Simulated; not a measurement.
# Geometry relaxation of SiH$_{4}$

The run: geometry relaxation of SiH$_{4}$. Method and program: RKS PBE0-D4/def2-TZVP.

Figures and captions count atoms from 1; the log counts them from 0 in places.

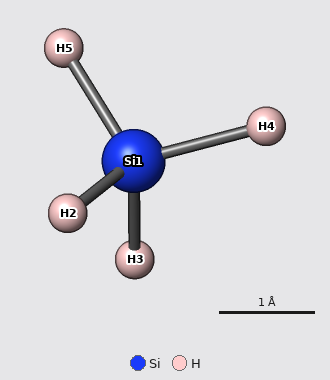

Fig. 1: The structure as given in the input (ball-and-stick view, seen at a tilt; atoms are numbered from 1 in the order of the input).

**Summary**

| quantity | value |
| --- | --- |
| outcome | converged |
| total energy | −7939.1200 eV |
| mean-field energy | −7939.0854 eV |
| dispersion energy | −0.0346 eV |
| SCF solution under orbital rotations | stable |
| largest force (length of the vector) at the end | 0.001 eV/Å |
| dipole moment | 0.00 D |
| hardware | 4 threads of Arm Neoverse V1, 23 GiB of memory available, shared host |
| wall time | 1.1 s (CPU time 3.6 s) |
| peak memory | 0.52 GiB |

**Input**
```yaml
crystal:
  periodic: [false, false, false]
  atoms:
    - {symbol: Si, position_ang: [-0.147276, 0.055000, -1.890690]}
    - {symbol: H, position_ang: [0.950445, -0.734330, -1.276928]}
    - {symbol: H, position_ang: [-0.363741, -0.429918, -3.279688]}
    - {symbol: H, position_ang: [0.211354, 1.492802, -1.925025]}
    - {symbol: H, position_ang: [-1.398336, -0.145024, -1.116454]}
basis:
  gaussian: {orbitals: def2-TZVP}
hamiltonian: {xc: pbe0, dispersion: d4}
relax: {f_tol: 0.005, max_steps: 200}
```

Launched with:
```bash
dft run in.yaml --threads 4 --pin off --events-out ev --progress --plain --max-ram 9574MiB
```

**Output**
```
Functional definition: PBE0
  name "PBE0"
  cite "Adamo & Barone, J. Chem. Phys. 110, 6158 (1999) doi:10.1063/1.478522"
  cite "Perdew, Burke & Ernzerhof, Phys. Rev. Lett. 77, 3865 (1996) doi:10.1103/PhysRevLett.77.3865"
  parent pbe
  parameter a = 0.25
  parameter kappa = 0.804
  parameter beta = 0.06672455060314922
  exchange = (1 - a)*pbe_x(kappa = kappa, mu = beta*pi^2/3) + a*exact_x
  correlation = pbe_c(beta = beta)
444 factors; their error is unknown
mean field evaluation 1: about -7938.7862 eV, gradient 8.5e0 eV
mean field evaluation 2: about -7939.0055 eV, gradient 3.9e0 eV
mean field evaluation 4: about -7939.0499 eV, gradient 8.0e-2 eV
mean field evaluation 8: about -7939.0841 eV, gradient 6.1e-4 eV
mean field -7939.08413355 eV, -291.7559606034 hartree, gradient 1.6e-5 eV, S^2 0.000000; 0 other end points of the search recorded, 0 dependent functions left out
the calculation of the forces begins
reference -7939.08415984 eV, -291.7559615698 hartree; 9, 9 occupied and 52, 52 virtual orbitals, 444 factors
relax step   1: F+E_penalty+E_count = -7939.11871516 eV  Δ(F+E_penalty+E_count) = +0.000e0 eV  max|allowed force component| = 1.364e-1 eV/Å  Δτ_max = 0.0000 Å  (18 SCF iters, accepted)
these checks for a lower state are left out or cut short: starts, cluster_reference, orbital_swaps, neighbouring_geometries, increment
444 factors; their error is unknown
mean field evaluation 16: about -7939.0853 eV, gradient 2.8e-5 eV
mean field -7939.08532470 eV, -291.7560043776 hartree, gradient 2.8e-5 eV, S^2 0.000000; 0 other end points of the search recorded, 0 dependent functions left out
the calculation of the forces begins
reference -7939.08535100 eV, -291.7560053440 hartree; 9, 9 occupied and 52, 52 virtual orbitals, 444 factors
relax step   2: F+E_penalty+E_count = -7939.11990630 eV  Δ(F+E_penalty+E_count) = -1.191e-3 eV  max|allowed force component| = 2.232e-2 eV/Å  Δτ_max = 0.0121 Å  (19 SCF iters, accepted)
these checks for a lower state are left out or cut short: starts, cluster_reference, orbital_swaps, neighbouring_geometries, increment
444 factors; their error is unknown
mean field -7939.08535822 eV, -291.7560056094 hartree, gradient 1.0e-5 eV, S^2 0.000000; 0 other end points of the search recorded, 0 dependent functions left out
the calculation of the forces begins
reference -7939.08538452 eV, -291.7560065757 hartree; 9, 9 occupied and 52, 52 virtual orbitals, 444 factors
relax step   3: F+E_penalty+E_count = -7939.11993799 eV  Δ(F+E_penalty+E_count) = -3.169e-5 eV  max|allowed force component| = 1.962e-2 eV/Å  Δτ_max = 0.0038 Å  (17 SCF iters, accepted)
these checks for a lower state are left out or cut short: starts, cluster_reference, orbital_swaps, neighbouring_geometries, increment
444 factors; their error is unknown
mean field -7939.08540052 eV, -291.7560071639 hartree, gradient 4.7e-5 eV, S^2 0.000000; 0 other end points of the search recorded, 0 dependent functions left out
the calculation of the forces begins
reference -7939.08542682 eV, -291.7560081304 hartree; 9, 9 occupied and 52, 52 virtual orbitals, 444 factors
relax step   4: F+E_penalty+E_count = -7939.11998192 eV  Δ(F+E_penalty+E_count) = -4.392e-5 eV  max|allowed force component| = 8.860e-4 eV/Å  Δτ_max = 0.0011 Å  (15 SCF iters, accepted)
444 factors; their error is unknown
mean field evaluation 32: about -7939.0511 eV, gradient 7.9e-2 eV
```

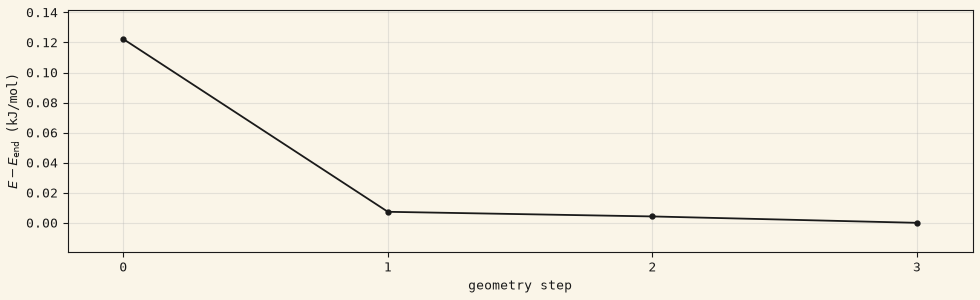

Fig. 2: Progress of the relaxation, step by step (the first geometry is step 0 here and step 1 in the log). The largest move after the best rigid fit is that of Si1, 0.010 Å. Largest moves by element: Si 0.010 Å, H 0.008 Å. Over 3 geometry steps the energy falls by 0.12 kJ/mol. The largest force component goes from 0.14 to 0.00089 eV/Å. (Atoms are counted from 1 in the order of the input.)

```
mean field -7939.08540052 eV, -291.7560071639 hartree, gradient 4.7e-5 eV, S^2 0.000000; 1 other end points of the search recorded, 0 dependent functions left out
the calculation of the forces begins
reference -7939.08542682 eV, -291.7560081304 hartree; 9, 9 occupied and 52, 52 virtual orbitals, 444 factors
Total energy: -7939.12000821 eV, -291.7572789731 hartree
Atom 0 at    -0.149510     0.047712    -1.897765 Å, force    -0.000169    -0.000653    -0.000190 eV/Å
Atom 1 at     0.951070    -0.728232    -1.272442 Å, force     0.000256    -0.000196     0.000071 eV/Å
Atom 2 at    -0.364172    -0.429496    -3.287243 Å, force     0.000010     0.000019     0.000074 eV/Å
Atom 3 at     0.210448     1.487944    -1.919168 Å, force     0.000218     0.000886    -0.000069 eV/Å
Atom 4 at    -1.395390    -0.139399    -1.112167 Å, force    -0.000314    -0.000056     0.000114 eV/Å
Dipole moment:     0.000002     0.000009    -0.000007 e Å
```

**Trajectory as extended XYZ (Å, eV, eV/Å), 4 frames, from step=1 to step=4**
```
5
Properties=species:S:1:pos:R:3:forces:R:3 step=1 energy=-7939.11871
Si   -0.1473    0.0550   -1.8907   -0.0406  -0.1364  -0.1154
H     0.9504   -0.7343   -1.2769    0.0063   0.0378   0.0305
H    -0.3637   -0.4299   -3.2797    0.0082   0.0283   0.0200
H     0.2114    1.4928   -1.9250    0.0106   0.0347   0.0348
H    -1.3983   -0.1450   -1.1165    0.0155   0.0357   0.0301
5
Properties=species:S:1:pos:R:3:forces:R:3 step=2 energy=-7939.11991
Si   -0.1498    0.0467   -1.8990   -0.0016  -0.0075   0.0025
H     0.9513   -0.7267   -1.2711   -0.0029  -0.0066  -0.0084
H    -0.3644   -0.4295   -3.2900    0.0024   0.0031   0.0223
H     0.2101    1.4860   -1.9177    0.0041   0.0181  -0.0081
H    -1.3946   -0.1380   -1.1109   -0.0019  -0.0070  -0.0083
5
Properties=species:S:1:pos:R:3:forces:R:3 step=3 energy=-7939.11994
Si   -0.1495    0.0477   -1.8978    0.0001   0.0003   0.0002
H     0.9503   -0.7277   -1.2729    0.0150  -0.0107   0.0084
H    -0.3640   -0.4292   -3.2862   -0.0029  -0.0065  -0.0188
H     0.2102    1.4869   -1.9191    0.0049   0.0196  -0.0005
H    -1.3945   -0.1392   -1.1127   -0.0170  -0.0027   0.0106
5
Properties=species:S:1:pos:R:3:forces:R:3 step=4 energy=-7939.11998
Si   -0.1495    0.0477   -1.8978   -0.0002  -0.0007  -0.0002
H     0.9511   -0.7282   -1.2724    0.0003  -0.0002   0.0001
H    -0.3642   -0.4295   -3.2872    0.0000   0.0000   0.0001
H     0.2104    1.4879   -1.9192    0.0002   0.0009  -0.0001
H    -1.3954   -0.1394   -1.1122   -0.0003  -0.0001   0.0001
```
